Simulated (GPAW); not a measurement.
# The Y L₃ absorption edge of YRh with and without a core hole

YRh, cubic, space group Pm3̄m (No. 221), a = 3.407 Å. Nearest to the absorbing atom are eight Rh at 2.95 Å and six Y at 3.41 Å. The Y L₃ edge was computed with LDA in GPAW, from dipole transitions into the empty bands. The lines are broadened by a Gaussian of 1.5 eV full width that widens to 3.5 eV at 25 eV.

Both curves are for the same site and scaled to the same mean over the first 20 eV, so a change of the whole doesn't show. Each counts energy from its own Fermi level.

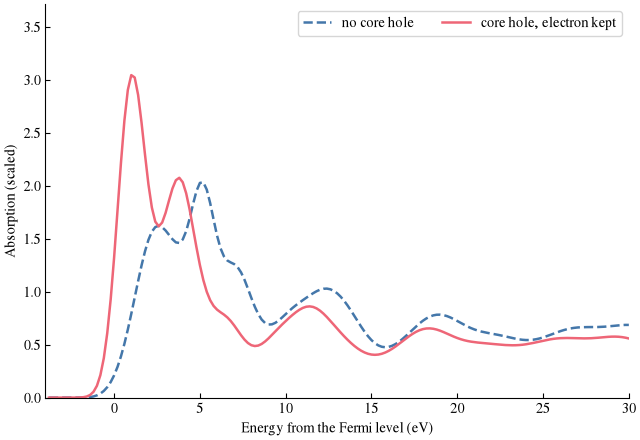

With the hole, the first 6 eV of the scaled curve hold 36 % more weight than without it. Point by point the curves differ by up to 74 % of the greatest height. A core hole attracts the excited electron and pulls the empty states of its atom down. Only the L₃ part is shown: the L₂ edge isn't added. With holes 5.9 Å apart the shape may not be converged with the size of the cell.

Wall times of the underlying runs (GPAW, LDA, YRh, cutoff 430 eV), all on 4 MPI ranks of Intel Xeon Platinum 8488C (Sapphire Rapids), shared host:

| run | atoms | k-mesh | spectrum's k-mesh | empty bands | core hole | wall time |
| --- | --- | --- | --- | --- | --- | --- |
| SCF | 2 | 7×7×7 | – | – | – | 6.3 s |
| core-level spectrum | 2 | 10×10×10 | 8×8×8 | 37 | – | 18 s |
| core-level spectrum | 8 | 5×5×5 | 6×6×6 | 137 | XCH | 96 s |
